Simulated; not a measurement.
**SiN₂ (triplet): one geometry, many settings at a displaced geometry (v1)**

Aim: run SiN₂ (triplet) at one geometry under a spread of methods and options, and see what each costs and gives.

Computed with an electronic-structure code, Gaussian basis. Level: the settings change from run to run.

28 further runs of the same task are left out: 9 for a known fault of the program, 6 that didn't finish, 13 set aside as unsound or not needed.

## Step 1: What is computed

The geometry is a PBE0/def2-TZVP stationary point (not a proven minimum) with its atoms shifted at random (size 0.040 Å).

3 atoms, charge 0, spin multiplicity 3.

Atoms are counted from 1 here; the program's logs count them from 0.

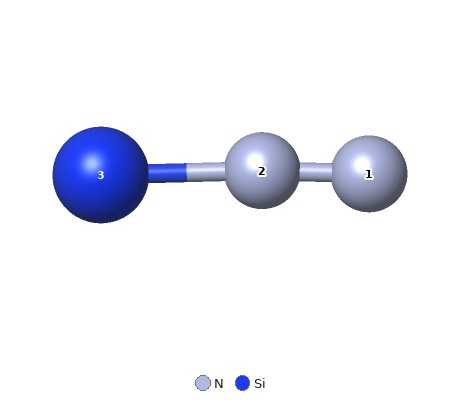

The structure; nitrogen light blue, silicon blue; atoms are numbered from 1 in the order of the file.

## Step 2: BCCD on UHF/cc-pVDZ

in.yaml

```yaml
crystal:
  periodic: [false, false, false]
  atoms:
    - {symbol: N, position_ang: [-0.015433, -0.009008, -1.316360]}
    - {symbol: N, position_ang: [-0.016266, -0.025151, -0.190813]}
    - {symbol: Si, position_ang: [0.031698, 0.034159, 1.507173]}
basis:
  gaussian: {orbitals: cc-pVDZ, point_charges: [{charge: 0.50, position_ang: [3.754, -0.189, 0.583]}]}
magnetization: {spin_polarized: true, initial_magnetization: 2}
correlation: {method: bccd, electrons: valence}
scf: {lower_state_search: light}
output: {forces: true}
```

Launch:

```console
dft run in.yaml --threads 1 --pin off --events-out ev --progress --plain --max-ram 2393MiB
```

The log of the run, cut to the lines that bear on the results:

```text
Functional definition: HF
  name "HF"
  cite "Fock, Z. Phys. 61, 126 (1930) doi:10.1007/BF01340294"
  parent pbe
[...]
461 factors; integrals over basis functions are off by at most 5.2e-4 eV
[...]
mean field -10824.40267490 eV, -397.7894612590 hartree, gradient 2.7e-6 eV, S^2 2.251254; 6 other end points of the search recorded, 0 dependent functions left out
determinant -10824.40267490 eV, -397.7894612590 hartree, with singles and doubles -10834.74285957 eV, -398.1694560366 hartree
determinant -10821.92894861 eV, -397.6985534945 hartree, with singles and doubles -10831.78797585 eV, -398.0608660630 hartree
determinant -10821.72032968 eV, -397.6908868901 hartree, with singles and doubles -10831.58838907 eV, -398.0535313842 hartree
7 core orbitals not correlated: weight in the atoms' cores, before any rotation towards them, 1.000 or more for the frozen orbitals, at most 0.000 for the correlated occupied ones
reference -10824.40267490 eV, -397.7894612590 hartree; 8, 6 occupied and 31, 33 virtual orbitals, 461 factors
second order -9.33501263 eV of doubles, -0.00000000 eV of singles
cycle   1  -10.28531421 eV  change    5.5e-2 eV  update   2.2e-2
[...]
cycle  16  -10.30396450 eV  change   -8.0e-7 eV  update   5.2e-7
[...]
Total energy: -10834.70663940 eV, -398.1681249701 hartree
Atom 0 at    -0.015433    -0.009008    -1.316360 Å, force    -0.077739    -0.054340    -3.268806 eV/Å
Atom 1 at    -0.016266    -0.025151    -0.190813 Å, force    -0.011678     0.031818     0.600379 eV/Å
Atom 2 at     0.031698     0.034159     1.507173 Å, force     0.109865     0.020487     2.632707 eV/Å
Dipole moment:    -0.124963     0.003931    -0.064899 e Å
```

It took 4.2 s on 1 thread of Intel Xeon 6975P-C, shared host.

From the report: ⟨S²⟩ of the determinant 2.251 (pure triplet: 2.00); correlation -10.3040 eV; largest double amplitude 0.08.

## Step 3: NEVPT4(SD)(2,3)/6-31G

in.yaml

```yaml
crystal:
  periodic: [false, false, false]
  atoms:
    - {symbol: N, position_ang: [-0.015433, -0.009008, -1.316360]}
    - {symbol: N, position_ang: [-0.016266, -0.025151, -0.190813]}
    - {symbol: Si, position_ang: [0.031698, 0.034159, 1.507173]}
basis:
  gaussian: {orbitals: 6-31G, fitting: {mean_field: def2-universal-jkfit}}
magnetization: {spin_polarized: false, initial_magnetization: 2}
correlation: {method: fic_nevpt4_sd, electrons: outside_noble_gas, active_space: {window: {electrons: 2, orbitals: 3}}}
```

The command is unchanged.

The log of the run, cut to the lines that bear on the results:

```text
Functional definition: HF
  name "HF"
  cite "Fock, Z. Phys. 61, 126 (1930) doi:10.1007/BF01340294"
  parent pbe
[...]
282 factors; integrals over basis functions are off by at most 2.5e-3 eV
[...]
mean field -10820.82584467 eV, -397.6580151724 hartree, gradient 1.1e-6 eV, S^2 2.000000; 5 other end points of the search recorded, 0 dependent functions left out
reference -10820.82584467 eV, -397.6580151724 hartree; 15, 13 occupied and 16, 18 virtual orbitals, 282 factors
state -10820.82584467 eV, -397.6580151724 hartree
state -10820.82584467 eV, -397.6580151724 hartree; corrected -10828.43113168 eV, -397.9375043150 hartree
WARN: 1 active orbitals are nearly empty or full. The corrections depend on them more than the energy does, and are more stable in an active space without them
Total energy: -10828.43113168 eV, -397.9375043150 hartree
```

Run time: 0.54 s. Hardware: 1 thread of Intel Xeon 6975P-C, shared host.

From the report: 4 determinants; active occupations 1.00, 1.00, 0.00. The report marks this result as in doubt.

## Step 4: CCSD(T) on ROHF/cc-pVDZ

in.yaml

```yaml
crystal:
  periodic: [false, false, false]
  atoms:
    - {symbol: N, position_ang: [-0.015433, -0.009008, -1.316360]}
    - {symbol: N, position_ang: [-0.016266, -0.025151, -0.190813]}
    - {symbol: Si, position_ang: [0.031698, 0.034159, 1.507173]}
basis:
  gaussian: {orbitals: cc-pVDZ}
magnetization: {spin_polarized: false, initial_magnetization: 2}
correlation: {method: ccsd_t, electrons: outside_noble_gas}
scf: {lower_state_search: off}
output: {forces: true}
```

The command is unchanged.

The log of the run, cut to the lines that bear on the results:

```text
Functional definition: HF
  name "HF"
  cite "Fock, Z. Phys. 61, 126 (1930) doi:10.1007/BF01340294"
  parent pbe
[...]
461 factors; integrals over basis functions are off by at most 5.2e-4 eV
[...]
mean field -10823.69832932 eV, -397.7635770362 hartree, gradient 2.9e-6 eV, S^2 2.000000; 0 other end points of the search recorded, 0 dependent functions left out
7 core orbitals not correlated: weight in the atoms' cores, before any rotation towards them, 1.000 or more for the frozen orbitals, at most 0.000 for the correlated occupied ones
reference -10823.69832932 eV, -397.7635770362 hartree; 8, 6 occupied and 31, 33 virtual orbitals, 461 factors
second order -10.59754057 eV of doubles, -0.14641581 eV of singles
cycle   1  -10.45120264 eV  change    3.0e-1 eV  update   1.0e-1
[...]
cycle  16  -11.00426481 eV  change   -1.6e-7 eV  update   2.7e-7
perturbative correction -0.48900939 eV, -0.0179707637 hartree
[...]
Total energy: -10835.19160353 eV, -398.1859470729 hartree
Atom 0 at    -0.015433    -0.009008    -1.316360 Å, force    -0.055278    -0.037754    -4.295643 eV/Å
Atom 1 at    -0.016266    -0.025151    -0.190813 Å, force     0.019147     0.011024     1.644736 eV/Å
Atom 2 at     0.031698     0.034159     1.507173 Å, force     0.036132     0.026730     2.650908 eV/Å
Dipole moment:    -0.001781    -0.002544    -0.036922 e Å
Checks for a lower state left out: starts, cluster_reference, orbital_swaps, neighbouring_geometries, increment
```

Wall time 2.7 s (1 thread of Intel Xeon 6975P-C, shared host).

From the report: correlation -11.4933 eV; T1 0.026; largest double amplitude 0.09.

## Step 5: CCSD(T)/6-31G*

in.yaml

```yaml
crystal:
  periodic: [false, false, false]
  atoms:
    - {symbol: N, position_ang: [-0.015433, -0.009008, -1.316360]}
    - {symbol: N, position_ang: [-0.016266, -0.025151, -0.190813]}
    - {symbol: Si, position_ang: [0.031698, 0.034159, 1.507173]}
basis:
  gaussian: {orbitals: "6-31G*"}
magnetization: {spin_polarized: false, initial_magnetization: 2}
hamiltonian: {xc: {name: r2SCAN}, pseudopotentials: {relativity: none}}
correlation: {method: ccsd_t, electrons: valence}
scf: {lower_state_search: full}
output: {forces: true}
```

Same command.

The log of the run, cut to the lines that bear on the results:

```text
Functional definition: r2SCAN
  name "r2SCAN"
  cite "Furness, Kaplan, Ning, Perdew & Sun, J. Phys. Chem. Lett. 11, 8208 (2020) doi:10.1021/acs.jpclett.0c02405"
  cite "Furness, Kaplan, Ning, Perdew & Sun, J. Phys. Chem. Lett. 11, 9248 (2020) doi:10.1021/acs.jpclett.0c03077"
  parent r2scan
[...]
441 factors; integrals over basis functions are off by at most 1.0e-3 eV
[...]
mean field -10852.41469005 eV, -398.8188838283 hartree, gradient 3.9e-6 eV, S^2 2.000000; 8 other end points of the search recorded, 0 dependent functions left out
[...]
7 core orbitals not correlated: weight in the atoms' cores, before any rotation towards them, 1.000 or more for the frozen orbitals, at most 0.000 for the correlated occupied ones
reference -10822.58406959 eV, -397.7226287463 hartree; 8, 6 occupied and 34, 36 virtual orbitals, 441 factors
second order -11.04361463 eV of doubles, -0.46288053 eV of singles
cycle   1  -10.67501307 eV  change    8.3e-1 eV  update   1.1e-1
[...]
cycle  13  -11.26948408 eV  change   -1.5e-6 eV  update   8.0e-7
perturbative correction -0.52112328 eV, -0.0191509275 hartree
[...]
Total energy: -10834.37467695 eV, -398.1559255749 hartree
Atom 0 at    -0.015433    -0.009008    -1.316360 Å, force    -0.053157    -0.030402    -4.581927 eV/Å
Atom 1 at    -0.016266    -0.025151    -0.190813 Å, force     0.035321     0.025710     2.623537 eV/Å
Atom 2 at     0.031698     0.034159     1.507173 Å, force     0.017836     0.004692     1.958390 eV/Å
Dipole moment:    -0.001167    -0.001814    -0.012955 e Å
```

Wall time 11 s (1 thread of Intel Xeon 6975P-C, shared host).

From the report: correlation -11.7906 eV; T1 0.025; largest double amplitude 0.09. The orbitals are Kohn-Sham ones, so correlation energy and T1 don't compare with those on Hartree-Fock orbitals.

## Step 6: BCCD(T) on ROHF/6-31G*

Changes to in.yaml since step 5:

```diff
@@ -9,5 +9,3 @@
 magnetization: {spin_polarized: false, initial_magnetization: 2}
-hamiltonian: {xc: {name: r2SCAN}, pseudopotentials: {relativity: none}}
-correlation: {method: ccsd_t, electrons: valence}
-scf: {lower_state_search: full}
+correlation: {method: bccd_t, electrons: valence}
 output: {forces: true}
```

Same command.

The log of the run, cut to the lines that bear on the results:

```text
Functional definition: HF
  name "HF"
  cite "Fock, Z. Phys. 61, 126 (1930) doi:10.1007/BF01340294"
  parent pbe
[...]
441 factors; integrals over basis functions are off by at most 1.0e-3 eV
[...]
mean field -10822.99805808 eV, -397.7378425430 hartree, gradient 7.0e-6 eV, S^2 2.000000; 9 other end points of the search recorded, 0 dependent functions left out
[...]
determinant -10822.99805808 eV, -397.7378425430 hartree, with singles and doubles -10833.95202776 eV, -398.1403935036 hartree
determinant -10820.94331820 eV, -397.6623322452 hartree, with singles and doubles -10831.04134403 eV, -398.0334278495 hartree
determinant -10820.93567873 eV, -397.6620514999 hartree, with singles and doubles -10831.03300579 eV, -398.0331214248 hartree
7 core orbitals not correlated: weight in the atoms' cores, before any rotation towards them, 1.000 or more for the frozen orbitals, at most 0.000 for the correlated occupied ones
reference -10822.99805808 eV, -397.7378425430 hartree; 8, 6 occupied and 34, 36 virtual orbitals, 441 factors
second order -10.58960970 eV of doubles, -0.14076692 eV of singles
cycle   1  -10.94500292 eV  change    9.0e-3 eV  update   1.4e-2
[...]
cycle  16  -10.94444259 eV  change    1.2e-7 eV  update   1.6e-7
perturbative correction -0.49581351 eV, -0.0182208105 hartree
[...]
Total energy: -10834.43831419 eV, -398.1582642003 hartree
Atom 0 at    -0.015433    -0.009008    -1.316360 Å, force    -0.053303    -0.031025    -4.553372 eV/Å
Atom 1 at    -0.016266    -0.025151    -0.190813 Å, force     0.035411     0.026301     2.590036 eV/Å
Atom 2 at     0.031698     0.034159     1.507173 Å, force     0.017892     0.004724     1.963335 eV/Å
Dipole moment:    -0.001184    -0.001824    -0.014326 e Å
```

Run time: 6.5 s. Hardware: 1 thread of Intel Xeon 6975P-C, shared host.

From the report: correlation -11.4403 eV; largest double amplitude 0.08.

## Step 7: All runs side by side

 † marks a result that the program doubts.

| level | correlated | functions | energy (eV) | time |
| --- | --- | --- | --- | --- |
| BCCD on UHF/cc-pVDZ (beside a point charge) | valence | 46 | -10834.7066 | 4.2 s |
| NEVPT4(SD)(2,3)/6-31G † | outside noble gas | 31 | -10828.4311 | 0.54 s |
| CCSD(T) on ROHF/cc-pVDZ | outside noble gas | 46 | -10835.1916 | 2.7 s |
| CCSD(T)/6-31G* (on r2SCAN orbitals) | valence | 49 | -10834.3747 | 11 s |
| BCCD(T) on ROHF/6-31G* | valence | 49 | -10834.4383 | 6.5 s |

## Step 8: Results

| quantity | value |
| --- | --- |
| runs | 5 |
| quickest | NEVPT4(SD)(2,3)/6-31G †, 0.54 s |
| slowest | CCSD(T)/6-31G* (on r2SCAN orbitals), 11 s |

Total energies in different bases, with other cores or another treatment of relativity can't be set against each other. CCSD(T)/6-31G* (on r2SCAN orbitals) took 19 times as long as NEVPT4(SD)(2,3)/6-31G †; the jobs differ in more than the method.
